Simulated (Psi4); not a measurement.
# CH3N (SMILES C=N): a chain of runs

We compute a structure relaxation (TPSS/6-31G), then vibrational wavenumbers, then a single-point energy (MP2-F12/cc-pVDZ-F12) of CH3N. 

The results are computed with Psi4 1.11.

**Experimental background.**

From NIST CCCBDB, for the gas: dipole moment 2 D.

The results are compared with them further down.

## 1. The structure to begin with

CH3N: 5 atoms, total charge 0, spin state singlet. SMILES: `C=N`. All atoms were displaced at random from a relaxed shape. The run starts from this shape.

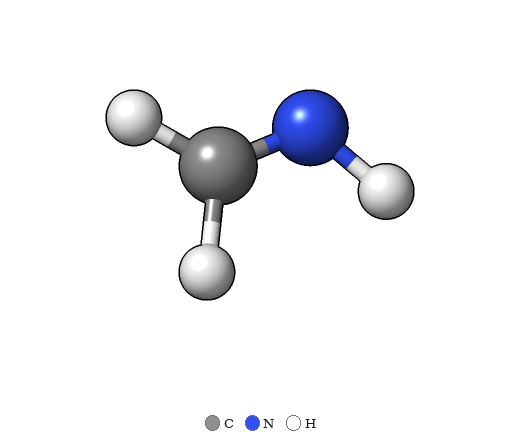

Viewed from a chosen angle; carbon grey, nitrogen blue, hydrogen white.

## 2. A geometry optimisation at TPSS/6-31G (density fitting) (run 1)

Input file run.py:

```python
import psi4

psi4.set_memory('1600 MB')
psi4.set_num_threads(1)
psi4.set_output_file('ch3n.out', False)

mol = psi4.geometry("""
0 1
C      0.025996    -0.366442    -0.014321
N      0.559639     0.550965    -0.269505
H     -1.117506    -0.352097     0.309251
H      0.358443    -1.332816    -0.109322
H     -0.004418     1.425835    -0.195959
""")

psi4.set_options({
    'geom_maxiter': 60,
})

e_tot = psi4.optimize('tpss/6-31G', molecule=mol)
print('E =', round(e_tot, 9))
mol.save_xyz_file('final.xyz', False)
```

On the command line:

```sh
python run.py
```

ch3n.out:

```text
Psi4 1.11 release

gradient() will perform analytic gradient computation.

   => Loading Basis Set <=

    Name: 6-31G
    Role: ORBITAL
    Keyword: BASIS

         ---------------------------------------------------------
                                   SCF
                              RKS Reference
                        1 Threads,   1525 MiB Core
         ---------------------------------------------------------

  ==> Geometry <==

    Molecular point group: c1
    Full point group: C1

    Geometry (in Angstrom), charge = 0, multiplicity = 1:

       Center              X                  Y                   Z               Mass
    ------------   -----------------  -----------------  -----------------  -----------------
         C           -0.228225162965    -0.471752292467     0.121477071636    12.000000000000
         N            0.305417837035     0.445654707533    -0.133706928364    14.003074004430
         H           -1.371727162965    -0.457407292467     0.445049071636     1.007825032230
         H            0.104221837035    -1.438126292467     0.026476071636     1.007825032230
         H           -0.258639162965     1.320524707533    -0.060160928364     1.007825032230

  Running in c1 symmetry.

  Rotational constants: A =      6.76131  B =      1.45897  C =      1.20104 [cm^-1]
  Rotational constants: A = 202699.11956  B =  43738.78287  C =  36006.38607 [MHz]
  Nuclear repulsion =   35.972888650928937

  Charge       = 0
  Multiplicity = 1
  Electrons    = 16
  Nalpha       = 8
  Nbeta        = 8

  ==> Algorithm <==

  SCF Algorithm Type is DF.
  DIIS enabled.
  MOM disabled.
  Fractional occupation disabled.
  Guess Type is SAD.
  Energy threshold   = 1.00e-08
  Density threshold  = 1.00e-08
  Integral threshold = 1.00e-12

  ==> Primary Basis <==

  Basis Set: 6-31G
    Blend: 6-31G
    Number of shells: 16
    Number of basis functions: 24
    Number of Cartesian functions: 24
    Spherical Harmonics?: false
    Max angular momentum: 1

  ==> DFT Potential <==

   => LibXC <=

    Version 7.1.2

   => Composite Functional: TPSS <=

    TPSS Meta-GGA XC Functional

    Deriv               =              1
    GGA                 =           TRUE
    Meta                =           TRUE

    Exchange Hybrid     =          FALSE
    MP2 Hybrid          =          FALSE

   => Exchange Functionals <=

    1.0000   XC_MGGA_X_TPSS

   => Correlation Functionals <=

    1.0000   XC_MGGA_C_TPSS

   => LibXC Density Thresholds  <==

    XC_MGGA_C_TPSS:  1.00E-15
    XC_MGGA_X_TPSS:  1.00E-15

   => Molecular Quadrature <=

    Radial Scheme          =       TREUTLER
    Pruning Scheme         =           NONE
    Nuclear Scheme         =       TREUTLER

    Blocking Scheme        =         OCTREE
    BS radius alpha        =              1
    Pruning alpha          =              1
    Radial Points          =             75
    Spherical Points       =            302
    Total Points           =         108227
    Total Blocks           =            871
    Max Points             =            256
    Max Functions          =             24
    Weights Tolerance      =       1.00E-15

   => Loading Basis Set <=

    Name: (6-31G AUX)
    Role: JKFIT
    Keyword: DF_BASIS_SCF

  ==> Integral Setup <==

  DFHelper Memory: AOs need 0.002 GiB; user supplied 0.935 GiB.
  SCF_SUBTYPE=INCORE selected. In-core MEM_DF algorithm will be used.
  Using in-core AOs.

  ==> MemDFJK: Density-Fitted J/K Matrices <==

    J tasked:                   Yes
    K tasked:                    No
    wK tasked:                   No
    Memory [MiB]:               957
    Algorithm:                 Core
    Schwarz Cutoff:           1E-12
    Mask sparsity (%):       0.0000
    Fitting Condition:        1E-10

   => Auxiliary Basis Set <=

  Basis Set: (6-31G AUX)
    Blend: CC-PVDZ-JKFIT
    Number of shells: 75
    Number of basis functions: 237
    Number of Cartesian functions: 237
    Spherical Harmonics?: false
    Max angular momentum: 3

  Cached 100.0% of DFT collocation blocks in 0.183 [GiB].

  Minimum eigenvalue in the overlap matrix is 7.4960723034E-03.
  Reciprocal condition number of the overlap matrix is 1.7334713032E-03.
    Using symmetric orthogonalization.

  ==> Pre-Iterations <==

  SCF Guess: Superposition of Atomic Densities via on-the-fly atomic UHF (no occupation information).

   -------------------------
    Irrep   Nso     Nmo
   -------------------------
     A         24      24
   -------------------------
    Total      24      24
   -------------------------

  ==> Iterations <==

                           Total Energy        Delta E     RMS |[F,P]|

   @DF-RKS iter SAD:   -94.44454430531168   -9.44445e+01   0.00000e+00
   @DF-RKS iter   1:   -94.27249876369837    1.72046e-01   2.95272e-02 ADIIS/DIIS
   @DF-RKS iter   2:   -93.89969092216317    3.72808e-01   4.50455e-02 ADIIS/DIIS
   @DF-RKS iter   3:   -94.51346033880660   -6.13769e-01   7.02441e-03 ADIIS/DIIS
   @DF-RKS iter   4:   -94.52645296296453   -1.29926e-02   3.40713e-03 ADIIS/DIIS
   @DF-RKS iter   5:   -94.52975103373308   -3.29807e-03   2.44404e-04 ADIIS/DIIS
   @DF-RKS iter   6:   -94.52978278647720   -3.17527e-05   2.83145e-05 DIIS
   @DF-RKS iter   7:   -94.52978301986204   -2.33385e-07   3.81767e-06 DIIS
   @DF-RKS iter   8:   -94.52978302554162   -5.67958e-09   4.37892e-07 DIIS
   @DF-RKS iter   9:   -94.52978302562485   -8.32330e-11   4.06194e-08 DIIS
   @DF-RKS iter  10:   -94.52978302562539   -5.40012e-13   4.96038e-09 DIIS
  Energy and wave function converged.

  ==> Post-Iterations <==

   Electrons on quadrature grid:
      Ntotal   =   15.9999967529 ; deviation = -3.247e-06

[... 30 lines left out ...]
    Two-Electron Energy =                  80.6730704432328878
[... 18 lines left out ...]
 Dipole X            :          0.8364698           -1.4316010           -0.5951311
[... 125 lines left out ...]
	Measures of convergence in internal coordinates in au.
[... 129 lines left out ...]
   @DF-RKS iter   0:   -94.52468910037236   -9.45247e+01   2.00249e-02
[... 4 lines left out ...]
   @DF-RKS iter   5:   -94.60022713337379   -4.41977e-05   1.25923e-05 DIIS
[... 4 lines left out ...]
  Energy and wave function converged.
[... 18 lines left out ...]
    Two-Electron Energy =                  78.2605642748700916
[... 18 lines left out ...]
 Dipole X            :          0.6070652           -1.2848086           -0.6777434
[... 94 lines left out ...]
	Measures of convergence in internal coordinates in au.
[... 98 lines left out ...]
   @DF-RKS iter   0:   -94.58553054418203   -9.45855e+01   6.36484e-03
[... 4 lines left out ...]
   @DF-RKS iter   5:   -94.60866016895437   -7.48670e-06   6.15602e-06 DIIS
[... 4 lines left out ...]
  Energy and wave function converged.
[... 18 lines left out ...]
    Two-Electron Energy =                  77.8440557554258135
[... 18 lines left out ...]
 Dipole X            :          0.5044584           -1.2693413           -0.7648829
[... 94 lines left out ...]
	Measures of convergence in internal coordinates in au.
[... 98 lines left out ...]
   @DF-RKS iter   0:   -94.59564951358195   -9.45956e+01   2.22030e-03
[... 4 lines left out ...]
   @DF-RKS iter   5:   -94.60987653820129   -7.01879e-07   3.45512e-06 DIIS
[... 10 lines left out ...]
    Final Occupation by Irrep:
[... 12 lines left out ...]
    DFT Exchange-Correlation Energy =     -13.4146495272425117
[... 18 lines left out ...]
 Dipole Y            :          0.5650453           -0.6364444           -0.0713991
[... 98 lines left out ...]
	   Step    Total Energy     Delta E     Max Force     RMS Force      Max Disp      RMS Disp
[... 94 lines left out ...]
   @DF-RKS iter   1:   -94.61009426045233   -6.01642e-03   1.77130e-04 ADIIS/DIIS
[... 4 lines left out ...]
   @DF-RKS iter   6:   -94.61010535115378   -5.28431e-10   9.46048e-08 DIIS
[... 18 lines left out ...]
    Nuclear Repulsion Energy =             32.5547080257575843
[... 4 lines left out ...]
    VV10 Nonlocal Energy =                  0.0000000000000000
[... 60 lines left out ...]
    Weights Tolerance      =       1.00E-15
[... 126 lines left out ...]
    Weights Tolerance      =       1.00E-15
[... 24 lines left out ...]
   @DF-RKS iter   3:   -94.61015864834550   -4.37998e-06   5.08830e-05 DIIS
[... 4 lines left out ...]
  Energy and wave function converged.
[... 18 lines left out ...]
    Two-Electron Energy =                  77.4004067805564802
[... 18 lines left out ...]
 Dipole X            :          0.4982554           -1.2843268           -0.7860713
[... 94 lines left out ...]
	Measures of convergence in internal coordinates in au.
[... 98 lines left out ...]
   @DF-RKS iter   0:   -94.60850337795631   -9.46085e+01   3.17529e-04
[... 4 lines left out ...]
   @DF-RKS iter   5:   -94.61017427644438   -1.00486e-08   3.04593e-07 DIIS
[... 15 lines left out ...]
  @DF-RKS Final Energy:   -94.61017427648531
[... 7 lines left out ...]
    Empirical Dispersion Energy =           0.0000000000000000
[... 18 lines left out ...]
 Dipole Z            :         -0.1990922            0.4562199            0.2571277
[... 99 lines left out ...]
	  Convergence Criteria     1.00e-06 *    3.00e-04 *             o    1.20e-03 *             o
[... 93 lines left out ...]
   @DF-RKS iter   2:   -94.61017472759859    5.94005e-08   1.93486e-05 DIIS
[... 4 lines left out ...]
  Energy and wave function converged.
[... 24 lines left out ...]
    Final Occupation by Irrep:
              A
    DOCC [     8 ]
    NA   [     8 ]
    NB   [     8 ]

  @DF-RKS Final Energy:   -94.61017485033344

   => Energetics <=

    Nuclear Repulsion Energy =             32.4470427856591073
    One-Electron Energy =                -191.0047210328909273
    Two-Electron Energy =                  77.3510776472657540
    DFT Exchange-Correlation Energy =     -13.4035742503673632
    Empirical Dispersion Energy =           0.0000000000000000
    VV10 Nonlocal Energy =                  0.0000000000000000
    Total Energy =                        -94.6101748503334363

Computation Completed

Properties will be evaluated at   0.000000,   0.000000,   0.000000 [a0]

Properties computed using the SCF density matrix

 Multipole Moments:

 ------------------------------------------------------------------------------------
     Multipole            Electronic (a.u.)      Nuclear  (a.u.)        Total (a.u.)
 ------------------------------------------------------------------------------------

 L = 1.  Multiply by 2.5417464519 to convert [e a0] to [Debye]
 Dipole X            :          0.4970390           -1.2841326           -0.7870936
 Dipole Y            :          0.5489656           -0.6347046           -0.0857389
 Dipole Z            :         -0.1991784            0.4563776            0.2571992
 Magnitude           :                                                    0.8324776

 ------------------------------------------------------------------------------------

	total time  =          2 seconds =       0.03 minutes

         ------------------------------------------------------------
                                   SCF GRAD
         ------------------------------------------------------------

  ==> Geometry <==

    Molecular point group: c1
    Full point group: C1

    Geometry (in Angstrom), charge = 0, multiplicity = 1:

       Center              X                  Y                   Z               Mass
    ------------   -----------------  -----------------  -----------------  -----------------
         C           -0.318291813572    -0.539395255824     0.141541078240    12.000000000000
         N            0.371264708339     0.510851119504    -0.156296601882    14.003074004430
         H           -1.365750473631    -0.553313861825     0.476374413614     1.007825032230
         H            0.167688709133    -1.512905755774     0.058995874281     1.007825032230
         H           -0.170574039458     1.390762132421    -0.049035926035     1.007825032230

  Nuclear repulsion =   32.447042785659107

   => Molecular Quadrature <=

    Radial Scheme          =       TREUTLER
    Pruning Scheme         =           NONE
    Nuclear Scheme         =       TREUTLER

    Blocking Scheme        =         OCTREE
    BS radius alpha        =              1
    Pruning alpha          =              1
    Radial Points          =             75
    Spherical Points       =            302
    Total Points           =         108384
    Total Blocks           =            874
    Max Points             =            256
    Max Functions          =             24
    Weights Tolerance      =       1.00E-15

  -Total Gradient:
     Atom            X                  Y                   Z
    ------   -----------------  -----------------  -----------------
       1        0.000084268759     0.000045048270    -0.000024860864
       2       -0.000041403607    -0.000081122267     0.000019037158
       3       -0.000045064837     0.000008421154     0.000012276219
       4       -0.000000987514     0.000030907731    -0.000004501294
       5       -0.000009113591    -0.000008323848     0.000002343951

	total time  =          0 seconds =       0.00 minutes

    			-----------------------------------------

    			 OPTKING 3.0: for geometry optimizations

    			        with contributions from

    			-----------------------------------------

	                            ===> Fragment 1 <==

	 Z (Atomic Numbers)          Masses                          Geom
	       6.000000            12.000000         -0.60148436 -1.01930931  0.26747387
	       7.000000            14.003074          0.70158862  0.96536871 -0.29535777
	       1.000000             1.007825         -2.58089435 -1.04561166  0.90021717
	       1.000000             1.007825          0.31688573 -2.85897753  0.11148604
	       1.000000             1.007825         -0.32233822  2.62815954 -0.09266447

	 - Coordinate -           - BOHR/RAD -       - ANG/DEG -
	 R(1,2)           =         2.440026           1.291206
	 R(1,3)           =         2.078249           1.099762
	 R(1,4)           =         2.062066           1.091198
[... 6 lines of this table left out ...]
	 D(4,1,2,5)       =         3.141548         179.997464

	        --- Internal Coordinate Step in ANG or DEG, aJ/ANG or AJ/DEG ---
	-------------------------------------------------------------------------------
	           Coordinate      Previous         Force          Change          New
	           ----------      --------        ------          ------        ------
	               R(1,2)       1.29121        0.00082        0.00007       1.29128
	               R(1,3)       1.09976       -0.00036       -0.00010       1.09967
	               R(1,4)       1.09120        0.00023        0.00003       1.09123
[... 6 lines of this table left out ...]
	           D(4,1,2,5)     179.99746        0.00000        0.00254     180.00000
	-------------------------------------------------------------------------------

	                                 ==> Convergence Check <==

	Measures of convergence in internal coordinates in au.

	Criteria marked as inactive (o), active & met (*), and active & unmet ( ).

	----------------------------------------------------------------------------------------------
	   Step    Total Energy     Delta E     Max Force     RMS Force      Max Disp      RMS Disp
	----------------------------------------------------------------------------------------------
	  Convergence Criteria     1.00e-06 *    3.00e-04 *             o    1.20e-03 *             o
	----------------------------------------------------------------------------------------------
	     8     -94.61017485   -5.74e-07 *    9.96e-05 *    3.68e-05 o    1.83e-04 *    8.50e-05 o  ~
	----------------------------------------------------------------------------------------------

Next Geometry in Ang
	Fragment 1 (Ang)

	    C  -0.3183222412  -0.5394065624   0.1415317107
	    N   0.3712594837   0.5109103550  -0.1563037559
	    H  -1.3656803090  -0.5533681890   0.4763599429
	    H   0.1676369424  -1.5129692018   0.0590290787
	    H  -0.1705567851   1.3908319767  -0.0490381382

    Final optimized geometry and variables:
    Molecular point group: c1
    Full point group: C1

    Geometry (in Angstrom), charge = 0, multiplicity = 1:

    C           -0.318291813572    -0.539395255824     0.141541078240
    N            0.371264708339     0.510851119504    -0.156296601882
    H           -1.365750473631    -0.553313861825     0.476374413614
    H            0.167688709133    -1.512905755774     0.058995874281
    H           -0.170574039458     1.390762132421    -0.049035926035

[set-up sections that repeat, and orbital energies of the middle runs, are left out above]
```

On the terminal:

```text
Optimizer: Optimization complete!
E = -94.61017485
```

It took 30 s on 1 thread of Intel Xeon Platinum 8488C (Sapphire Rapids), shared host; peak memory 0.41 GiB.

Step by step:

| step | energy from the first frame kept (eV) | largest force (eV/Å) |
| --- | --- | --- |
| 0 | 0.0000 | 23.8700 |
| 1 | -1.9169 | 6.3238 |
| 2 | -2.1464 | 2.4732 |
| 3 | -2.1795 | 1.0196 |
| 4 | -2.1857 | 0.4889 |
| 5 | -2.1872 | 0.2173 |
| 6 | -2.1876 | 0.0454 |
| 7 | -2.1876 | 0.0051 |

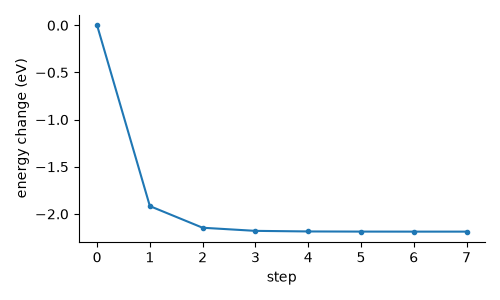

Energy along the run.

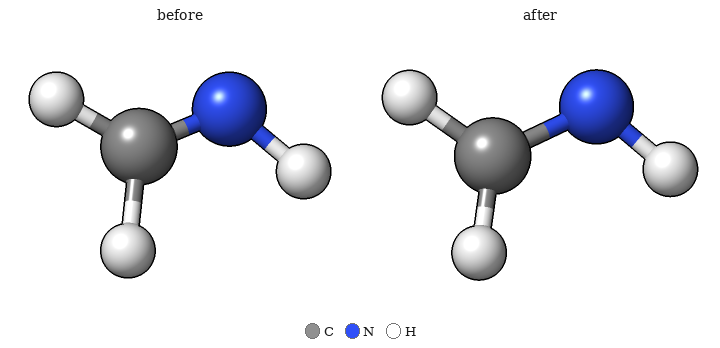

Before and after, at one scale.

After the run. Bond lengths: C1–N2 1.291 Å, C1–H3 1.100 Å, C1–H4 1.091 Å, N2–H5 1.039 Å. Angles: C1–N2–H5 112.7°, N2–C1–H3 126.1°, N2–C1–H4 118.1°, H3–C1–H4 115.8°.

[end of part 1 of 2]
